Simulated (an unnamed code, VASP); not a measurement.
# SnSe: VASP beside the unnamed code, part 2 of 2

Aim: how closely do two programs agree when they are given the same cell, functional and k mesh?

VASP 6.6.1 and the unnamed code.

So far: The structure; VASP: band structure, HSEsol.

The database entry behind the starting cell differs from later determinations by our own check (a about 1 % short), so it need not match the best structure at ambient conditions.

### Step 3. The unnamed code: band structure, HSEsol

Level of this step: the unnamed code beside VASP: Kohn-Sham DFT, plane waves, HSEsol (unnamed code).

The unnamed code runs on its default PAW (the set named soft_2) files.

The same cell, functional, mesh and smearing now go to the unnamed code, which takes its cutoff from its data sets.

The input, input.yaml:

```yaml
crystal:
  lattice:
    - [11.37, 0.0, 0.0]
    - [0.0, 4.186, 0.0]
    - [0.0, 0.0, 4.439]
  atoms:
    - { symbol: Sn, position: [0.1187, 0.25, 0.0988] }
    - { symbol: Sn, position: [0.3813, 0.75, 0.5988] }
    - { symbol: Sn, position: [0.6187, 0.25, 0.4012] }
    - { symbol: Sn, position: [0.8813, 0.75, 0.9012] }
    - { symbol: Se, position: [0.8555, 0.25, 0.4828] }
    - { symbol: Se, position: [0.6445, 0.75, 0.9828] }
    - { symbol: Se, position: [0.3555, 0.25, 0.0172] }
    - { symbol: Se, position: [0.1445, 0.75, 0.5172] }
hamiltonian:
  xc:
    exchange: hjs_pbesol
    correlation: pbesol
    exx: { coeff: 0.25, omega: 0.2 }
  pseudopotentials: { kind: paw }
kpoints:
  mp_grid: { grid: [2, 4, 3] }
  band_path:
    path:
      - [0.0, 0.0, 0.0]
      - [0.0, 0.3, 0.0]
      - [0.0, 0.5, 0.0]
      - [0.0, 0.5, 0.5]
      - [0.0, 0.0, 0.4]
      - [0.0, 0.0, 0.3]
      - [0.1, 0.0, 0.0]
      - [0.5, 0.2, 0.0]
      - [0.5, 0.5, 0.2]
      - [0.5, 0.2, 0.5]
      - [0.5, 0.0, 0.2]
      - [0.4, 0.0, 0.5]
      - [0.1, 0.5, 0.0]
      - [0.5, 0.5, 0.5]
    npoints: 1
scf:
  occupations: { method: gaussian, width: 0.02 }
  n_extra_bands: 10
output:
  forces: true
  stress: true
  eigenvalues: true
  write_density: true
  write_potential: true
  elf: true
  volumetric_format: npy
```

On the command line:

```bash
> dft run input.yaml --threads 4 --pin off --max-ram 9216MiB --backend cpu --events-out ev --progress --plain --runs-dir out
```

Numbers of over 12 decimals in the logs are rounded to 6 here.

What it wrote:

```text
Warning: output.stress: scf.convergence.dr2_threshold = 1e-7 eV (the SCF's general default) is looser than the 8e-10 eV advised for a printed stress (1e-10 eV for each atom of the cell: 8). What an SCF threshold leaves in a stress goes as its square root, and in the free energy as the threshold itself, and one threshold admits the most on a small cell: [figures from the program's tests cut] Set scf.convergence.dr2_threshold to 8e-10 eV or tighter. The threshold is an SCF's pass mark: one that does not reach it within its budget of iterations ends unconverged, or closes short of it on a stop that the run arms, and scf.convergence.dr2_threshold's page says what that costs each kind of run
Warning: output.stress: scf.exx.energy_threshold = 1e-6 eV is looser than the 8e-8 eV advised for a stress under a hybrid functional (1e-8 eV for each atom of the cell: 8). Every SCF of the exchange loop can meet its threshold on dr2 while the loop round them stops early: no threshold on dr2 bounds what that leaves in the stress. Set scf.exx.energy_threshold to 8e-8 eV or tighter. The threshold is the loop's pass mark: a loop that does not reach it within its budget of cycles ends unconverged, and scf.exx.energy_threshold's page has the law
scf.n_extra_bands = 10 over 60 filled bands (N_el = 120.0): the run solves 70 bands
Engine: dft, aarch64-unknown-linux-gnu
Pseudopotentials: kind: paw
Pseudopotential: Sn, paw, valence charge 14, recommended cutoff 420 eV (normal), Sn.paw
Pseudopotential: Se, paw, valence charge 16, recommended cutoff 420 eV (normal), Se.paw
Functional definition: unnamed
  parameter a_1 = 0.25
  parameter omega_1 = 0.2/angstrom
  exchange = pbe_x(mu = 0.123457) + (-a_1)*hjs_pbesol_x_sr(omega_1) + a_1*exact_x_sr(omega_1)
  correlation = pbe_c(beta = 0.046)
Crystal: 8 atoms, lattice volume = 211.273 Å³
Basis set: ecut = 420 eV, 4127 PW (Γ), exchange–correlation on 160×60×60 points (8 copies of the dense FFT grid, shifted against one another)
Bands: 70, of which v1, the nominal top of the filled ones, is band 60 counted from 1 (59 counted from 0)
Symmetry: 8 space group operations
Space group: Pnma (ITA 62), of the structure as read, at distance tolerance 6.0e-5 Å
k-points: 12 of 24
Non-local potential: Sn, projectors of the file, l = 0: 2, l = 1: 2, l = 2: 2, l = 3: 2
Non-local potential: Se, projectors of the file, l = 0: 2, l = 1: 2, l = 2: 3, l = 3: 1
PAW form: soft (Blöchl's): semilocal exchange-correlation on the pseudo side does not see the compensation charge
PAW frozen core: Sn, regenerated for the run's functional, and the local potential with it (the file was generated under x = pbe(κ = 0.804, μ = 0.219515), c = pbe(β = 0.066725))
PAW frozen core: Se, regenerated for the run's functional, and the local potential with it (the file was generated under x = pbe(κ = 0.804, μ = 0.219515), c = pbe(β = 0.066725))
PAW one-centre angular grid: Sn, 590 points (default); XC on 64 Gauss nodes
PAW one-centre angular grid: Se, 590 points (default); XC on 64 Gauss nodes
Initial density: superposition of atomic densities (neutral atoms: chi_scale 0, normalization atom), corrected by the library's trained network
Initial wavefunctions: pseudopotential atomic-orbital guess
Functional: x = pbesol(κ = 0.804, μ = 0.123457), c = pbesol(β = 0.046), warm-up for x = hjs_pbesol + 0.25 (exact − hjs_pbesol) at short range (ω = 0.2 Å⁻¹), c = pbesol(β = 0.046)
SCF iter   1: F=—  HF=-45499.448588 eV  |F-HF|=—  |Δ(HF+E_count)|=         —  Δρ=3.04e-3  dr2=3.20e-2  ethr=1.77e-3  ⟨swp⟩=6.5  Hψ=3218  notcnv=0
preconditioner: auto → none  [insulator: Δε(μ)=0.666 eV  Ē_g=16.316 eV  σ=0.020 eV  W_gap=1.00  n_scr=56 (ndim 8)  ℏωp=22.8 eV  f_vac=0.001  D(μ)=0.00/eV (n_scr^D=0)]
SCF iter   2: F=—  HF=-45499.438896 eV  |F-HF|=—  |Δ(HF+E_count)|=   9.69e-3  Δρ=1.08e-3  dr2=3.20e-3  ethr=2.66e-5  ⟨swp⟩=4.1  Hψ=2577  notcnv=0
SCF iter   3: F=—  HF=-45499.438699 eV  |F-HF|=—  |Δ(HF+E_count)|=   1.96e-4  Δρ=4.61e-4  dr2=9.22e-4  ethr=2.67e-6  ⟨swp⟩=4.2  Hψ=2186  notcnv=0
SCF iter   4: F=—  HF=-45499.438569 eV  |F-HF|=—  |Δ(HF+E_count)|=   1.30e-4  Δρ=2.08e-4  dr2=9.45e-5  ethr=7.68e-7  ⟨swp⟩=4.0  Hψ=1907  notcnv=0
iter 5 solved again at ethr=2.73e-9 eV; its pass at ethr=7.87e-8 eV (dr2=3.27e-6 eV) is discarded
SCF iter   5: F=-45499.438577 eV  HF=-45499.438576 eV  |F-HF|=1.25e-6  |Δ(HF+E_count)|=   6.75e-6  Δρ=5.52e-5  dr2=3.02e-6  ethr=2.73e-9  ⟨swp⟩=4.7  Hψ=4473  notcnv=0
SCF 1 stopped early in 5 iterations: F = -45499.438577 eV  dr2 = 3.02e-6
  greatest PAW one-centre occupation: 1.000 electrons in one spin orbital (limit 2), on the Se atom at site 7 (counted from 0), in its partial waves of l = 2
Initial density: handed on by an earlier stage of this run
Initial wavefunctions: those handed on with the density
Functional: x = hjs_pbesol + 0.25 (exact − hjs_pbesol) at short range (ω = 0.2 Å⁻¹), c = pbesol(β = 0.046)
[...]
SCF 2 stopped early in 7 iterations: F = -45653.063885 eV  dr2 = 3.90e-6
  Residual-converged pass: ⟨swp⟩=4.1  Hψ=2643  notcnv=0  max |occ|·‖R‖ = 5.2e-6 eV (tolerance 6.7e-6 eV)  dr2=3.90e-6  dr2_onsite=1.87e-7  max |Δocc| = 0.0e0
hybrid outer 1: dexx = +3.197e-2 eV, tail = 3.43e-4 eV
Exchange kernel: α = 0.2500, screened, ω = 0.2000 Å⁻¹, Wigner–Seitz truncation, v(0) = 1108.4408 eV·Å³, q-mesh 2×4×3, nearest image of the exchange supercell L = 13.32 Å, pair-density grid 48×20×20, without the augmentation charges, whose exchange is taken in its separable form by FFT convolution over the k-point mesh (sized by the pseudopotential files, 80×30×30 at the most), smooth part of the exact exchange by density-matrix convolution
Frozen-core exchange: fock
SCF iter   1: F=—  HF=-45653.063775 eV  |F-HF|=—  |Δ(HF+E_count)|=         —  Δρ=5.12e-5  dr2=5.47e-6  ethr=1.43e-6  ⟨swp⟩=4.6  Hψ=1806  notcnv=0
preconditioner: auto → none  [insulator: Δε(μ)=1.160 eV  Ē_g=9.650 eV  σ=0.020 eV  W_gap=1.00  n_scr=56 (ndim 8)  ℏωp=16.2 eV  f_vac=0.001  D(μ)=0.00/eV (n_scr^D=0)]
SCF iter   2: F=—  HF=-45653.063784 eV  |F-HF|=—  |Δ(HF+E_count)|=   8.92e-6  Δρ=3.08e-5  dr2=1.88e-6  ethr=4.07e-9  ⟨swp⟩=5.0  Hψ=2979  notcnv=0
SCF iter   3: F=—  HF=-45653.063784 eV  |F-HF|=—  |Δ(HF+E_count)|=   4.22e-7  Δρ=1.24e-5  dr2=7.93e-7  ethr=1.07e-9  ⟨swp⟩=3.7  Hψ=1768  notcnv=0
SCF iter   4: F=—  HF=-45653.063788 eV  |F-HF|=—  |Δ(HF+E_count)|=   4.10e-6  Δρ=1.01e-5  dr2=3.62e-7  ethr=9.44e-11  ⟨swp⟩=5.0  Hψ=3335  notcnv=0
SCF iter   5: F=—  HF=-45653.063788 eV  |F-HF|=—  |Δ(HF+E_count)|=   1.17e-7  Δρ=1.89e-6  dr2=1.97e-8  ethr=9.44e-11  ⟨swp⟩=4.3  Hψ=1931  notcnv=0
SCF iter   6: F=—  HF=-45653.063788 eV  |F-HF|=—  |Δ(HF+E_count)|=   8.32e-8  Δρ=1.26e-6  dr2=5.93e-9  ethr=6.52e-12  ⟨swp⟩=5.2  Hψ=2517  notcnv=0
SCF iter   7: F=-45653.063788 eV  HF=-45653.063788 eV  |F-HF|=1.02e-10  |Δ(HF+E_count)|=   2.19e-9  Δρ=2.12e-7  dr2=1.11e-9  ethr=4.22e-12  ⟨swp⟩=3.2  Hψ=1696  notcnv=0
SCF 3 converged in 7 iterations: F = -45653.063788 eV  dr2 = 1.11e-9
  Residual-converged pass: ⟨swp⟩=3.2  Hψ=2201  notcnv=0  max |occ|·‖R‖ = 8.9e-7 eV (tolerance 8.9e-7 eV)  dr2=1.07e-9  dr2_onsite=1.68e-11  max |Δocc| = 0.0e0
hybrid outer 2: dexx = +4.158e-6 eV, tail = 1.36e-7 eV, Δε = 2.87e-3 eV (about 1.09e-4 eV left of the loop's levels), ΔF = 1.43e-2 eV/Å (tail 2.51e-3)
Exchange kernel: α = 0.2500, screened, ω = 0.2000 Å⁻¹, Wigner–Seitz truncation, v(0) = 1108.4408 eV·Å³, q-mesh 2×4×3, nearest image of the exchange supercell L = 13.32 Å, pair-density grid 48×20×20, without the augmentation charges, whose exchange is taken in its separable form by FFT convolution over the k-point mesh (sized by the pseudopotential files, 80×30×30 at the most), smooth part of the exact exchange by density-matrix convolution
Frozen-core exchange: fock
SCF iter   1: F=—  HF=-45653.063787 eV  |F-HF|=—  |Δ(HF+E_count)|=         —  Δρ=1.33e-6  dr2=3.89e-9  ethr=5.65e-10  ⟨swp⟩=6.6  Hψ=2076  notcnv=0
preconditioner: auto → none  [insulator: Δε(μ)=1.161 eV  Ē_g=9.650 eV  σ=0.020 eV  W_gap=1.00  n_scr=56 (ndim 8)  ℏωp=16.2 eV  f_vac=0.001  D(μ)=0.00/eV (n_scr^D=0)]
SCF iter   2: F=-45653.063787 eV  HF=-45653.063787 eV  |F-HF|=2.04e-10  |Δ(HF+E_count)|=   1.11e-9  Δρ=4.33e-7  dr2=1.17e-9  ethr=2.43e-12  ⟨swp⟩=4.3  Hψ=2810  notcnv=0
SCF 4 converged in 2 iterations: F = -45653.063787 eV  dr2 = 1.17e-9
  Residual-converged pass: ⟨swp⟩=2.5  Hψ=1367  notcnv=0  max |occ|·‖R‖ = 1.3e-6 eV (tolerance 1.3e-6 eV)  dr2=1.17e-9  dr2_onsite=2.41e-10  max |Δocc| = 0.0e0
hybrid outer 3: dexx = +3.059e-9 eV, tail = 2.94e-9 eV, Δε = 4.29e-5 eV (about 8.92e-6 eV left of the loop's levels), ΔF = 1.61e-4 eV/Å (tail 3.70e-4)
NSCF: frozen V_eff on 14 k-points
hybrid SCF converged: 3 outer / 16 inner (+5 warm-up), last move |dexx| = 3.06e-9 eV, tail = 2.94e-9 eV
Stability not checked: this state was not tested for a lower state beside it, because the functional holds exact exchange (a hybrid, or Hartree-Fock), whose exchange loop this test does not read (fock_operator; see scf.lower_state_search)
Free energy (F): -45653.063787 eV
Frozen-core exchange: fock
Harris-Foulkes:  -45653.063787 eV  (|F-HF|=2.04e-10)
Internal energy: -45653.063787 eV  (E = F + TS)
E sigma→0 (E₀):  -45653.063787 eV
Fermi energy:    9.335909 eV
--- Per-component energies (eV) ---
  E_band       = -2177.854502
  E_kinetic    = 1212.953938
  E_local      = -13196.308304  (includes V_loc(G=0)·N_el)
  E_nonlocal   = -2498.578161
  E_hartree    = 6961.239916
  E_xc         = -1527.303405
  E_vxc        = -626.023917  (∫ρ·V_xc dr)
  E_exx        = -419.321345  (= α·E_x^exact, valence–valence)
  E_paw        = -23856.228575  (= ΣΔE_a)
  E_vpaw       = -153.733513  (= ΣTr[D̂ρ^β])
  E_aug_tail   = -0.002423  (compensation charges beyond the density's cutoff)
  E_ewald      = -12330.055503
  E_core_change = 0.540074  (= ΣΔE_core)
  E_smearing   = -0.000000  (= −TS)
  E_closure    = -0.000000  (closes the sum)
  Σ components = -45653.063787   (vs F -45653.063787, Δ=0.00e0)
--- Forces (eV/Å), atoms counted from 1 ---
  atom   1  Sn     0.04255258     0.00000000     0.17596768
  atom   2  Sn    -0.04255258     0.00000000     0.17596768
  atom   3  Sn     0.04255258     0.00000000    -0.17596768
  atom   4  Sn    -0.04255258     0.00000000    -0.17596768
  atom   5  Se     0.11290268     0.00000000     0.18974363
  atom   6  Se    -0.11290268     0.00000000     0.18974363
  atom   7  Se     0.11290268     0.00000000    -0.18974363
  atom   8  Se    -0.11290268     0.00000000    -0.18974363
  max |Σ_I F_I| component: 0.00e0 eV/Å
--- Stress (GPa, compression-positive) ---
        0.868606       0.000000       0.000000
        0.000000      -1.950847       0.000000
        0.000000       0.000000      -1.737809
  P = ⅓ Tr σ = -0.9400 GPa (-9.400 kbar)
--- Band table (eV; the first three rows and the last of 12) ---
  k-point 0: bands = [... 56 lower, 6.9435, 7.5037, 7.9144, 8.1261, 9.9163, 12.2115, 12.2814, 12.2862, ... 6 higher]
  k-point 1: bands = [... 56 lower, 7.3591, 8.0402, 8.2615, 8.7553, 10.0762, 10.6536, 10.7321, 10.8689, ... 6 higher]
  k-point 2: bands = [... 56 lower, 7.0808, 7.8380, 7.9031, 8.5316, 10.1129, 10.4140, 11.6174, 11.7315, ... 6 higher]
  k-point 11: bands = [... 56 lower, 7.0029, 7.0029, 7.0029, 7.0029, 11.9515, 11.9515, 11.9515, 11.9515, ... 6 higher]
```

It took 3 min on 4 threads of Arm Neoverse V2, shared host; peak memory 3.4 GiB.

In the SCF lines HF is the Harris–Foulkes energy and dr2 the Hartree energy of the density residual, in eV; the loop may stop once dr2 is under the threshold and the program's other checks hold. Hψ counts applications of the Hamiltonian.

### Step 4. Comparison

Known differences besides the PAW data sets themselves: exact exchange at q = 0 is treated differently, which shows on coarse meshes; VASP keeps PBE cores, the unnamed code makes them for the functional; the data sets hold 120 valence electrons in the unnamed code (default PAW (the set named soft_2) files) and 80 in VASP; the cutoff is 420 eV in the unnamed code and 400 eV in VASP; VASP takes a coarser grid for exact exchange (PRECFOCK = Fast). Total energies have different zeros and are not compared.

The two programs side by side:

| quantity | unnamed code | VASP | difference |
| --- | --- | --- | --- |
| gap over the path points (eV) | 1.045 | 1.043 | +0.002 |

Forces (eV/Å; atoms numbered as in POSCAR):

| atom | unnamed code x, y, z | VASP x, y, z |
| --- | --- | --- |
| Sn1 | 0.043, 0.000, 0.176 | 0.035, 0.000, 0.169 |
| Sn2 | -0.043, 0.000, 0.176 | -0.035, 0.000, 0.169 |
| Sn3 | 0.043, 0.000, -0.176 | 0.035, 0.000, -0.169 |
| Sn4 | -0.043, 0.000, -0.176 | -0.035, 0.000, -0.169 |
| Se5 | 0.113, 0.000, 0.190 | 0.114, 0.000, 0.182 |
| Se6 | -0.113, 0.000, 0.190 | -0.114, 0.000, 0.182 |
| Se7 | 0.113, 0.000, -0.190 | 0.114, 0.000, -0.182 |
| Se8 | -0.113, 0.000, -0.190 | -0.114, 0.000, -0.182 |

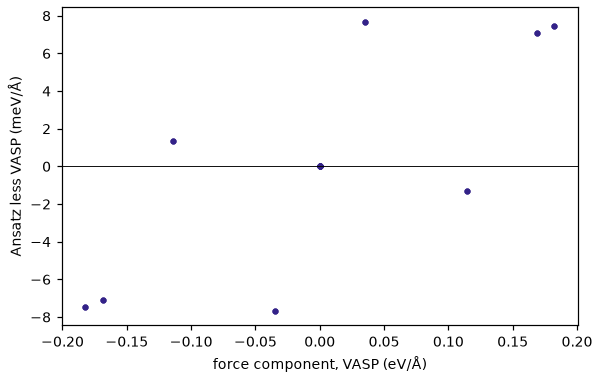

Difference of the force components against their size.

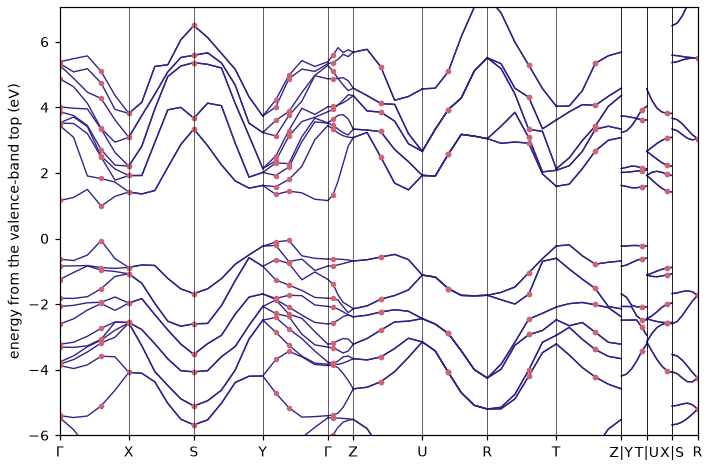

Bands from VASP (lines) and levels from the unnamed code (dots). Dots without a line are higher empty bands that the VASP plot leaves out.

Levels at points of the path, from each program's valence-band top (eV; 4 filled, then empty):

| k (reciprocal lattice) | unnamed code | VASP |
| --- | --- | --- |
| 0.000 0.000 0.000 | -1.76 -1.20 -0.79 -0.57 1.22 3.51 3.58 | -1.77 -1.19 -0.79 -0.57 1.21 3.50 3.57 |
| 0.000 0.300 0.000 | -1.47 -0.92 -0.83 -0.01 1.04 1.89 2.54 | -1.47 -0.91 -0.83 -0.01 1.04 1.88 2.54 |
| 0.000 0.500 0.000 | -1.03 -1.03 -0.83 -0.83 1.47 1.47 1.98 | -1.02 -1.02 -0.83 -0.83 1.47 1.47 1.97 |
| 0.000 0.500 0.500 | -2.55 -2.55 -1.63 -1.63 3.40 3.40 3.73 | -2.55 -2.55 -1.62 -1.62 3.39 3.39 3.72 |
| 0.000 0.000 0.400 | -1.21 -0.59 -0.15 -0.05 1.41 1.63 1.97 | -1.21 -0.59 -0.15 -0.05 1.40 1.64 1.98 |
| 0.000 0.000 0.300 | -1.37 -0.70 -0.65 0.00 1.50 1.86 2.23 | -1.37 -0.70 -0.65 0.00 1.50 1.85 2.23 |
| 0.100 0.000 0.000 | -1.77 -1.34 -0.78 -0.57 1.39 3.40 3.52 | -1.78 -1.33 -0.78 -0.57 1.38 3.39 3.51 |
| 0.500 0.200 0.000 | -1.79 -1.79 -0.51 -0.51 2.53 2.53 3.32 | -1.79 -1.79 -0.51 -0.51 2.54 2.54 3.31 |
| 0.500 0.500 0.200 | -1.48 -1.48 -1.48 -1.48 2.63 2.63 2.63 | -1.47 -1.47 -1.47 -1.47 2.62 2.62 2.62 |
| 0.500 0.200 0.500 | -1.65 -1.65 -0.99 -0.99 2.98 2.98 3.14 | -1.65 -1.65 -0.99 -0.99 2.96 2.96 3.13 |

The forces differ by 5.3 meV/Å r.m.s., which is 4.7 % of the r.m.s. force of 0.11 eV/Å (both taken over all components). Among the levels compared (up to four filled and three empty ones at each point), filled levels agree within 10 meV and empty ones within 14 meV.

### Step 5. What came out

- difference in gap over the path points (band structure, HSEsol): 0.0018 eV

The difference in gap over the path points is 0.0018 eV (band structure, HSEsol), within the 0.08 eV picked in this series as the mark of a large difference. Differences of this kind measure data sets and numerical settings, not the functional's error against experiment.

[Lines on the potential files, build, host, timing and source positions are cut from VASP's logs without a mark.]

[Logs are printed without paths, hosts, clocks, repeated set-up lines and the standing remarks that a program may print on its own settings, such as how far it seeks lower states.]

[Hosts, paths, dates, database ids (printed as entryN), source tags and the programs' standing remarks are cut or masked in the printed files.]
